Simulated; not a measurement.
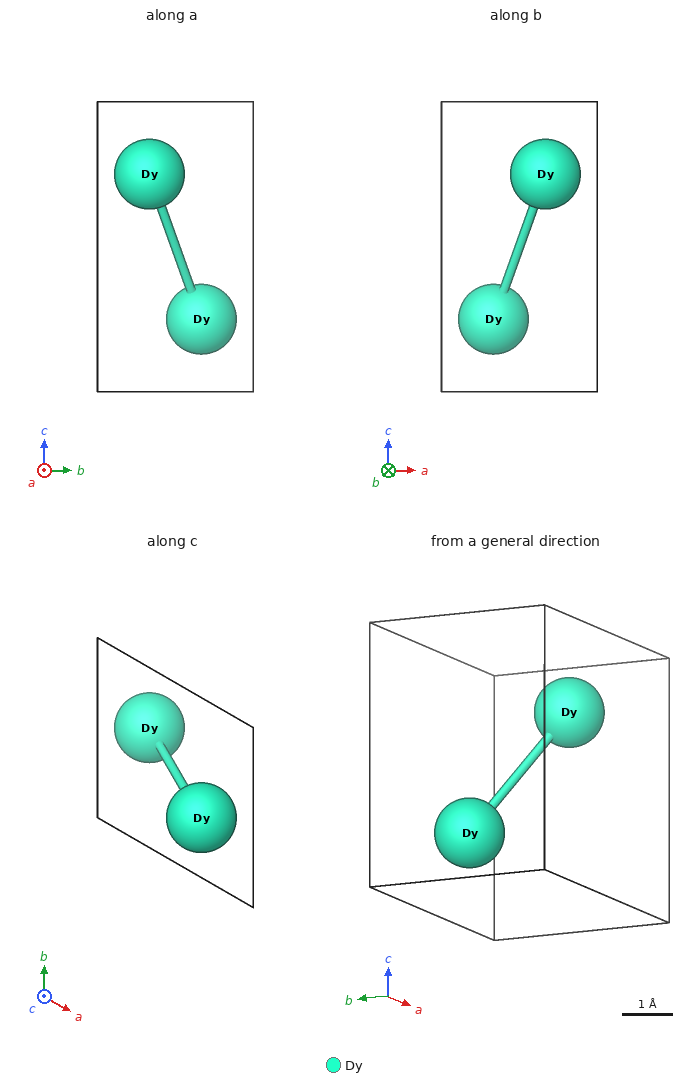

Figure: ball-and-stick view along the a axis, along the b axis, along the c axis and from a general direction. One conventional unit cell is framed, with atoms on its boundary repeated.

Size of the cell: a = 3.639 Å, b = 3.639 Å, c = 5.867 Å, α = 90.00°, β = 90.00°, γ = 120.00°.

> How many atoms are there in one cell?

2 (dysprosium), counting shared atoms by their share.

> What space-group symmetry does the structure have?

P6_3/mmc (No. 194), with Dy on 2c.

> Name the structure type.

Hexagonal close-packed (Mg type).

> How far does the bonding extend?

The bonds build a three-dimensional framework.

The model was built from a structure as deposited in the Crystallography Open Database. Earlier steps of the study may have refined or changed the cell and positions. The program was used for an electronic-structure calculation on it.

Run time: the PBE equation of state behind this (2 atoms in its input) took 2.7 min (wall time) on 4 threads (processor not recorded). The program was a development build.
